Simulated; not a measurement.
# Relaxation around F on the O site in SiO₂

F on the O site in SiO₂, a crystal with space group P3₁21: charge state +1, in a supercell of 72 atoms. The atoms were relaxed with PBE.

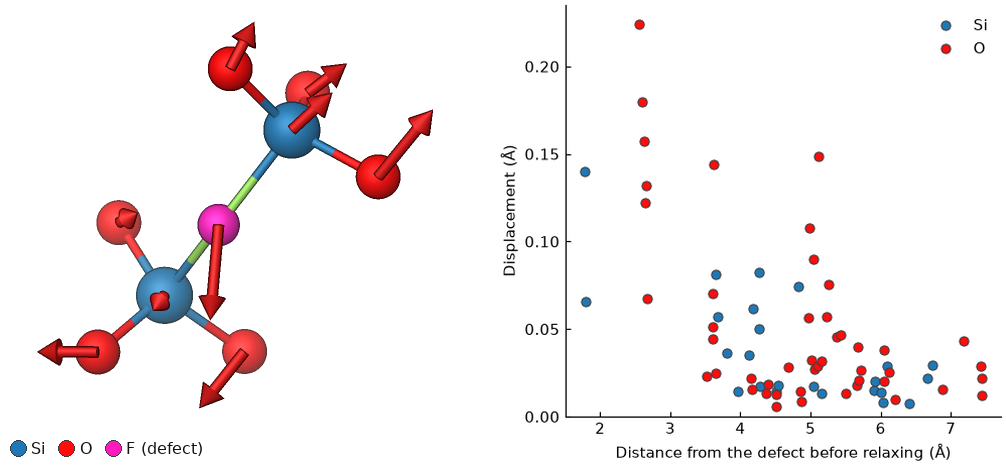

Left: the surroundings of the defect before relaxing, with arrows 6 times as long as the displacements. Right: how far each other atom moves.

The nearest neighbours of the F atom are two Si. Some of them move toward it and others away: Si from 1.79 Å to 1.66–2.13 Å. F itself leaves the site's centre by 0.21 Å. The largest displacement of another atom is 0.22 Å; beyond 5.0 Å, half the shortest distance between a defect and its periodic image, no atom moves by more than 0.15 Å.

Run time: 6.4 min on 4 threads of Arm Neoverse V2, shared host (relaxation of atoms, from a saved state, PBE, spin-polarised, Si24O47F, 72 atoms, charge +1, k-mesh 1×1×1, cutoff 420 eV). The earlier runs whose files it reads are not counted.
